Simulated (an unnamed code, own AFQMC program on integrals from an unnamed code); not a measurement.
# AlBH₂ (singlet): AFQMC on the coupled-cluster ladder at angle Al2–B1–H3 = 180.0°, cc-pVDZ

How near does AFQMC come to the top of the ladder for AlBH₂ (singlet)?

The runs use the unnamed code, Gaussian basis, and an in-house AFQMC program on its integrals; all values are calculated; cc-pVDZ, frozen cores.

The runs, in order: PBE (unrestricted); r2SCAN (unrestricted); PBE0 (unrestricted); B3LYP (unrestricted); wB97M-V (unrestricted); B2PLYP (unrestricted); CCSD(T) on RHF; CCSDT(Q) on RHF; Phaseless AFQMC, CISD trial on RHF; Phaseless AFQMC, single-determinant trial on RHF; Free-projection AFQMC, CISD trial on RHF; Free-projection AFQMC, CISD trial on RHF; Phaseless AFQMC, CISD trial on RHF; UHF; CCSD(T) on UHF; CCSDT(Q) on UHF; Phaseless AFQMC, CISD trial on UHF; Phaseless AFQMC, single-determinant trial on UHF; Free-projection AFQMC, CISD trial on UHF; Free-projection AFQMC, CISD trial on UHF; Phaseless AFQMC, CISD trial on UHF.

22 further runs of the same task are left out: 11 that didn't finish, 11 set aside as unsound or not needed.

## Step 1: The system

The geometry derives from a PBE0/def2-TZVP stationary point (not a proven minimum). One angle is set to the value named; bond lengths are kept.

4 atoms, charge 0, spin multiplicity 1.

Atoms are counted from 1 here; the program's logs count them from 0.

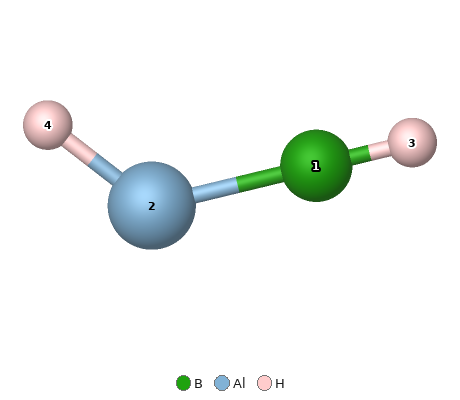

The structure; boron green, aluminium light blue, hydrogen pink; atoms are numbered from 1 in the order of the file.

## Step 2: PBE (unrestricted)

The input, in.yaml:

```yaml
crystal:
  periodic: [false, false, false]
  atoms:
    - {symbol: B, position_ang: [0.000000, 0.285752, 1.411356]}
    - {symbol: Al, position_ang: [0.000000, -0.077706, -0.611176]}
    - {symbol: H, position_ang: [0.000000, 0.497497, 2.589653]}
    - {symbol: H, position_ang: [0.000000, -1.482324, -1.367068]}
basis:
  gaussian: {orbitals: cc-pVDZ}
magnetization: {spin_polarized: true, initial_magnetization: 0}
hamiltonian: {xc: {name: PBE}}
output: {orbitals: {seedname: orbitals}}
```

The run is started by

```bash
$ dft run in.yaml --threads 1 --pin off --events-out ev --progress --plain --max-ram 1382MiB
```

Standard output, cut to the lines that bear on the results:

```text
Functional definition: PBE
  name "PBE"
  cite "Perdew, Burke & Ernzerhof, Phys. Rev. Lett. 77, 3865 (1996) doi:10.1103/PhysRevLett.77.3865"
  parent pbe
[...]
523 factors; their error is unknown
[...]
mean field -7296.55448451 eV, -268.1434315234 hartree, gradient 4.3e-6 eV, S^2 1.010195; 11 other end points of the search recorded, 0 dependent functions left out
reference -7296.55451891 eV, -268.1434327875 hartree; 10, 10 occupied and 32, 32 virtual orbitals, 523 factors
Total energy: -7296.55451891 eV, -268.1434327875 hartree
```

It took 7 s on 1 thread of Intel Xeon Platinum 8488C (Sapphire Rapids), shared host.

From the report: ⟨S²⟩ of the determinant 1.010 (pure singlet: 0.00). The determinant is far from a pure spin state, so its energy mixes those of several spin states (harmless only where they are near-degenerate, as at dissociation).

## Step 3: r2SCAN (unrestricted)

in.yaml, as its differences from that of step 2:

```diff
@@ -10,3 +10,2 @@
 magnetization: {spin_polarized: true, initial_magnetization: 0}
-hamiltonian: {xc: {name: PBE}}
-output: {orbitals: {seedname: orbitals}}
+hamiltonian: {xc: {name: r2SCAN}}
```

Same command.

Standard output, cut to the lines that bear on the results:

```text
Functional definition: r2SCAN
  name "r2SCAN"
  cite "Furness, Kaplan, Ning, Perdew & Sun, J. Phys. Chem. Lett. 11, 8208 (2020) doi:10.1021/acs.jpclett.0c02405"
  cite "Furness, Kaplan, Ning, Perdew & Sun, J. Phys. Chem. Lett. 11, 9248 (2020) doi:10.1021/acs.jpclett.0c03077"
  parent r2scan
[...]
523 factors; their error is unknown
[...]
mean field -7300.41316580 eV, -268.2852354456 hartree, gradient 1.6e-6 eV, S^2 1.021415; 9 other end points of the search recorded, 0 dependent functions left out
reference -7300.41317905 eV, -268.2852359325 hartree; 10, 10 occupied and 32, 32 virtual orbitals, 523 factors
Total energy: -7300.41317905 eV, -268.2852359325 hartree
```

Run time: 8 s. Hardware: 1 thread of Intel Xeon Platinum 8488C (Sapphire Rapids), shared host.

From the report: ⟨S²⟩ of the determinant 1.021 (pure singlet: 0.00). The determinant is far from a pure spin state, so its energy mixes those of several spin states (harmless only where they are near-degenerate, as at dissociation).

## Step 4: PBE0 (unrestricted)

in.yaml, as its differences from that of step 3:

```diff
@@ -10,2 +10,3 @@
 magnetization: {spin_polarized: true, initial_magnetization: 0}
-hamiltonian: {xc: {name: r2SCAN}}
+hamiltonian: {xc: {name: PBE0}}
+output: {orbitals: {seedname: orbitals}}
```

Same command.

Standard output, cut to the lines that bear on the results:

```text
Functional definition: PBE0
  name "PBE0"
  cite "Adamo & Barone, J. Chem. Phys. 110, 6158 (1999) doi:10.1063/1.478522"
  cite "Perdew, Burke & Ernzerhof, Phys. Rev. Lett. 77, 3865 (1996) doi:10.1103/PhysRevLett.77.3865"
  parent pbe
[...]
401 factors; integrals over basis functions are off by at most 9.8e-4 eV
[...]
mean field -7297.40988244 eV, -268.1748668177 hartree, gradient 5.3e-6 eV, S^2 1.016892; 6 other end points of the search recorded, 0 dependent functions left out
reference -7297.40990841 eV, -268.1748677721 hartree; 10, 10 occupied and 32, 32 virtual orbitals, 401 factors
Total energy: -7297.40990841 eV, -268.1748677721 hartree
```

Wall time 4.7 s (1 thread of Intel Xeon Platinum 8488C (Sapphire Rapids), shared host).

From the report: ⟨S²⟩ of the determinant 1.017 (pure singlet: 0.00). The determinant is far from a pure spin state, so its energy mixes those of several spin states (harmless only where they are near-degenerate, as at dissociation).

## Step 5: B3LYP (unrestricted)

in.yaml, as its differences from that of step 4:

```diff
@@ -10,3 +10,2 @@
 magnetization: {spin_polarized: true, initial_magnetization: 0}
-hamiltonian: {xc: {name: PBE0}}
-output: {orbitals: {seedname: orbitals}}
+hamiltonian: {xc: {name: B3LYP}}
```

The command is unchanged.

Standard output, cut to the lines that bear on the results:

```text
Functional definition: B3LYP
  name "B3LYP"
  cite "Stephens, Devlin, Chabalowski & Frisch, J. Phys. Chem. 98, 11623 (1994) doi:10.1021/j100096a001"
  cite "Becke, Phys. Rev. A 38, 3098 (1988) doi:10.1103/PhysRevA.38.3098"
  cite "Lee, Yang & Parr, Phys. Rev. B 37, 785 (1988) doi:10.1103/PhysRevB.37.785"
  cite "Vosko, Wilk & Nusair, Can. J. Phys. 58, 1200 (1980) doi:10.1139/p80-159"
[...]
401 factors; integrals over basis functions are off by at most 9.8e-4 eV
[...]
mean field -7302.31565125 eV, -268.3551504962 hartree, gradient 7.1e-6 eV, S^2 1.012385; 8 other end points of the search recorded, 0 dependent functions left out
reference -7302.31585955 eV, -268.3551581510 hartree; 10, 10 occupied and 32, 32 virtual orbitals, 401 factors
Total energy: -7302.31585955 eV, -268.3551581510 hartree
```

Wall time 4.8 s (1 thread of Intel Xeon Platinum 8488C (Sapphire Rapids), shared host).

From the report: ⟨S²⟩ of the determinant 1.012 (pure singlet: 0.00). The determinant is far from a pure spin state, so its energy mixes those of several spin states (harmless only where they are near-degenerate, as at dissociation).

## Step 6: wB97M-V (unrestricted)

in.yaml, as its differences from that of step 5:

```diff
@@ -10,2 +10,3 @@
 magnetization: {spin_polarized: true, initial_magnetization: 0}
-hamiltonian: {xc: {name: B3LYP}}
+hamiltonian: {xc: {name: wB97M-V}}
+output: {orbitals: {seedname: orbitals}}
```

Same command.

Standard output, cut to the lines that bear on the results:

```text
Functional definition: wB97M-V
  name "wB97M-V"
  cite "Mardirossian & Head-Gordon, J. Chem. Phys. 144, 214110 (2016) doi:10.1063/1.4952647"
  cite "Becke, J. Chem. Phys. 107, 8554 (1997) doi:10.1063/1.475007"
  cite "Vydrov & Van Voorhis, J. Chem. Phys. 133, 244103 (2010) doi:10.1063/1.3521275"
  # Of w^i u^j: cxij and so on, Table III.
[...]
  gx(w, u) = 1 - cx + cx01*u + cx10*w
[...]
401 factors; integrals over basis functions are off by at most 9.8e-4 eV
151 factors; integrals over basis functions are off by at most 1.3e-5 eV
[...]
mean field -7300.30293682 eV, -268.2811846049 hartree, gradient 4.1e-6 eV, S^2 1.007044; 9 other end points of the search recorded, 0 dependent functions left out
reference -7300.30297535 eV, -268.2811860209 hartree; 10, 10 occupied and 32, 32 virtual orbitals, 401 factors
Total energy: -7300.30297535 eV, -268.2811860209 hartree
```

It took 17 s on 1 thread of Intel Xeon Platinum 8488C (Sapphire Rapids), shared host.

From the report: ⟨S²⟩ of the determinant 1.007 (pure singlet: 0.00). The determinant is far from a pure spin state, so its energy mixes those of several spin states (harmless only where they are near-degenerate, as at dissociation).

## Step 7: B2PLYP (unrestricted)

in.yaml, as its differences from that of step 6:

```diff
@@ -10,3 +10,3 @@
 magnetization: {spin_polarized: true, initial_magnetization: 0}
-hamiltonian: {xc: {name: wB97M-V}}
-output: {orbitals: {seedname: orbitals}}
+hamiltonian: {xc: {name: B2PLYP}}
+correlation: {electrons: outside_noble_gas}
```

Launched as before.

Standard output, cut to the lines that bear on the results:

```text
Functional definition: B2PLYP
  name "B2PLYP"
  cite "Grimme, J. Chem. Phys. 124, 034108 (2006) doi:10.1063/1.2148954"
  cite "Becke, Phys. Rev. A 38, 3098 (1988) doi:10.1103/PhysRevA.38.3098"
  cite "Lee, Yang & Parr, Phys. Rev. B 37, 785 (1988) doi:10.1103/PhysRevB.37.785"
[...]
401 factors; integrals over basis functions are off by at most 9.8e-4 eV
[...]
mean field -7296.24105591 eV, -268.1319132350 hartree, gradient 2.3e-6 eV, S^2 1.023257; 9 other end points of the search recorded, 0 dependent functions left out
6 core orbitals not correlated: weight in the atoms' cores, before any rotation towards them, 1.000 or more for the frozen orbitals, at most 0.000 for the correlated occupied ones
reference -7296.24118845 eV, -268.1319181055 hartree; 4, 4 occupied and 32, 32 virtual orbitals, 401 factors
second order -3.84965408 eV of doubles, -0.00000000 eV of singles
Total energy: -7297.28059505 eV, -268.1701155935 hartree
```

Wall time 4.9 s (1 thread of Intel Xeon Platinum 8488C (Sapphire Rapids), shared host).

From the report: ⟨S²⟩ of the determinant 1.023 (pure singlet: 0.00). The determinant is far from a pure spin state, so its energy mixes those of several spin states (harmless only where they are near-degenerate, as at dissociation).

## Step 8: CCSD(T) on RHF

in.yaml, as its differences from that of step 7:

```diff
@@ -9,4 +9,3 @@
   gaussian: {orbitals: cc-pVDZ}
-magnetization: {spin_polarized: true, initial_magnetization: 0}
-hamiltonian: {xc: {name: B2PLYP}}
-correlation: {electrons: outside_noble_gas}
+magnetization: {spin_polarized: false}
+correlation: {method: ccsd_t, electrons: outside_noble_gas, hamiltonian_folder: ham}
```

The command is unchanged.

Standard output, cut to the lines that bear on the results:

```text
Functional definition: HF
  name "HF"
  cite "Fock, Z. Phys. 61, 126 (1930) doi:10.1007/BF01340294"
  parent pbe
[...]
401 factors; integrals over basis functions are off by at most 9.8e-4 eV
[...]
mean field -7281.79796067 eV, -267.6011392748 hartree, gradient 3.1e-6 eV, S^2 0.000000; 7 other end points of the search recorded, 0 dependent functions left out; unrestricted orbitals would lower it
[...]
reference -7281.79796067 eV, -267.6011392748 hartree; 4, 4 occupied and 32, 32 virtual orbitals, 401 factors
second order -3.67540462 eV of doubles, -0.00000000 eV of singles
cycle   1  -4.75926861 eV  change   -1.2e-4 eV  update   2.3e-3
[...]
cycle   9  -4.75970205 eV  change    1.9e-6 eV  update   5.6e-6
perturbative correction -0.22183585 eV, -0.0081523170 hartree
Total energy: -7286.77949857 eV, -267.7842074158 hartree
```

It took 1.4 s on 1 thread of Intel Xeon Platinum 8488C (Sapphire Rapids), shared host.

From the report: correlation -4.9815 eV; T1 0.029; largest double amplitude 0.26.

This run also writes the integrals to the folder ham.

## Step 9: CCSDT(Q) on RHF

in.yaml, as its differences from that of step 8:

```diff
@@ -10,2 +10,2 @@
 magnetization: {spin_polarized: false}
-correlation: {method: ccsd_t, electrons: outside_noble_gas, hamiltonian_folder: ham}
+correlation: {method: ccsdt_q, electrons: outside_noble_gas}
```

The command is unchanged.

Standard output, cut to the lines that bear on the results:

```text
Functional definition: HF
  name "HF"
  cite "Fock, Z. Phys. 61, 126 (1930) doi:10.1007/BF01340294"
  parent pbe
[...]
756 factors; integrals over basis functions are off by at most 1.6e-7 eV
[...]
mean field -7281.79798326 eV, -267.6011401048 hartree, gradient 3.1e-6 eV, S^2 0.000000; 7 other end points of the search recorded, 0 dependent functions left out; unrestricted orbitals would lower it
[...]
reference -7281.79798326 eV, -267.6011401048 hartree; 4, 4 occupied and 32, 32 virtual orbitals, 756 factors
second order -3.67544170 eV of doubles, -0.00000000 eV of singles
cycle   1  -4.34533189 eV  change   -6.7e-1 eV  update   1.1e-1
[...]
cycle  25  -5.02989033 eV  change   -3.1e-7 eV  update   3.9e-7
perturbative correction -0.02041986 eV, -0.0007504161 hartree
Total energy: -7286.84829345 eV, -267.7867355813 hartree
```

It took 3.9 s on 1 thread of Intel Xeon Platinum 8488C (Sapphire Rapids), shared host.

From the report: correlation -5.0503 eV; T1 0.029; largest double amplitude 0.31.

## Step 10: Phaseless AFQMC, CISD trial on RHF

It reads the integrals that the CCSD(T) run on this determinant wrote.

The run is started by

```bash
$ afqmc ham --method phaseless --trial cisd --walkers 70 --populations 1 --least-time 40 --time-step 0.005 --steps-per-block 50 --equilibration-blocks 28 --max-blocks 300 --target-error 0.00034 --factor-cut 1e-05 --seed 7475 --release-times 0.24,0.51,0.99,1.62,2.4 --release-step 0.03 --release-every 4 --taylor-order 6
```

Standard output:

```text
orbitals 36  electrons 4 4  factors 266 of 401
reference energy -267.60113927 Eh
CCSD correlation -0.17491557 Eh in 15 cycles, weight of the determinant in the CISD state 0.8222
energy of the start -267.776055 Eh
 block  time / (1/Eh)  mean weight  energy / Eh
     1     0.250  0.9992  -267.773864
     2     0.500  0.9992  -267.773966
     3     0.750  1.0004  -267.776068
     4     1.000  1.0000  -267.777333
     5     1.250  1.0012  -267.781949
     6     1.500  0.9990  -267.781337
     7     1.750  0.9993  -267.779198
     8     2.000  1.0003  -267.778737
     9     2.250  1.0002  -267.782653
    10     2.500  1.0002  -267.785958
    17     4.250  1.0003  -267.787826
    25     6.250  1.0007  -267.779463
    33     8.250  1.0005  -267.781979
    41    10.250  0.9999  -267.784674
    49    12.250  0.9979  -267.785628
    57    14.250  0.9998  -267.786678
    65    16.250  1.0003  -267.778305
    73    18.250  1.0012  -267.780310
    81    20.250  0.9999  -267.784011
    89    22.250  1.0000  -267.783219
    97    24.250  1.0009  -267.784861
   105    26.250  0.9991  -267.783143
   113    28.250  1.0007  -267.783200
   121    30.250  1.0011  -267.793339
   129    32.250  1.0003  -267.786726
   137    34.250  1.0001  -267.777450
   145    36.250  0.9998  -267.782545
   153    38.250  1.0016  -267.782535
   161    40.250  0.9986  -267.787400
   169    42.250  1.0005  -267.780494
   177    44.250  1.0004  -267.780649
   185    46.250  0.9993  -267.788570
   193    48.250  1.0010  -267.786018
   201    50.250  0.9993  -267.787611
   209    52.250  0.9964  -267.787600
   217    54.250  1.0022  -267.785999
   225    56.250  1.0000  -267.783053
   233    58.250  0.9990  -267.782514
   241    60.250  0.9993  -267.781742
   249    62.250  0.9987  -267.782542
   257    64.250  1.0018  -267.786315
   265    66.250  0.9997  -267.777358
   273    68.250  1.0008  -267.781885
   281    70.250  1.0014  -267.783551
   289    72.250  1.0012  -267.784816
   297    74.250  1.0018  -267.778748
   305    76.250  0.9971  -267.781622
   313    78.250  1.0002  -267.786212
   321    80.250  0.9993  -267.783076
blocks merged  error / Eh  count
     1  0.000222  300
     2  0.000279  150
     4  0.000346  75
     8  0.000407  37
    16  0.000430  18
    32  0.000353  9
released: time / (1/Eh)  energy / Eh  error  mean overlap
  0.24  -267.784389  0.000403  0.9993
  0.51  -267.785067  0.000491  0.9982
  0.99  -267.785183  0.000429  1.0101
  1.62  -267.786336  0.000551  1.0113
  2.40  -267.786831  0.000626  0.9984
energy -267.784284 +/- 0.000430 Eh
```

Hardware: 1 thread of Intel Xeon Platinum 8488C (Sapphire Rapids), shared host.

Energy -7286.7816 ± 0.0117 eV. Caveats: constraint bias not in the error.

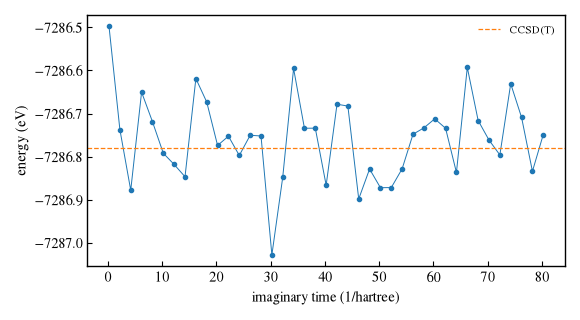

Block energies along the walk.

(Part 1 of 3 ends here.)
